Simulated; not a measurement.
# Majority and minority states of CrO₂

CrO₂, tetragonal, space group P4₂/mnm (No. 136), with a = 4.360 Å and c = 2.893 Å. An LDA+U calculation by the program (a plane-wave cutoff of 420 eV and 10 × 10 × 16 k-points); the density of states was taken on 18 × 18 × 26 k-points. An effective U acts on Cr d (3 eV). Moments: Cr 1.9 μB and O −0.2 μB, where a minus sign marks those against the net moment; whether another order lies lower isn't shown here.

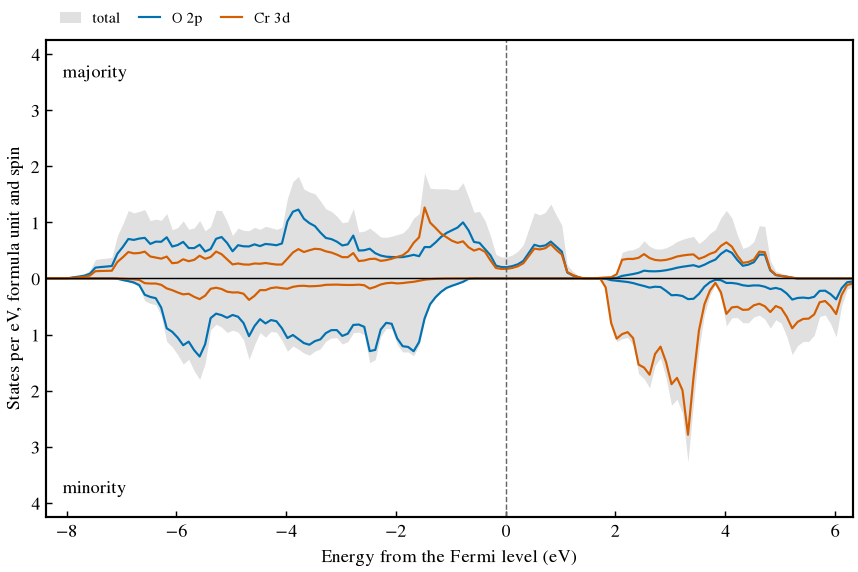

The net spin moment, the surplus of filled majority states, is 2.00 μB per formula unit. Only majority states cross the Fermi level; the other spin has a gap of about 2.6 eV there, so the calculation gives a half-metal. Averaged over filled and empty states, the Cr 3d states of the two spins are centred at −1.8 and 1.6 eV, an exchange splitting of 3.4 eV, to which U adds.

Cost of the run (SCF and DOS, LDA+U, spin-polarised, CrO2, 6 atoms, k-mesh 10×10×16, cutoff 420 eV, dense mesh 18×18×26): 40 s of wall time on 4 threads of Arm Neoverse V2, shared host.
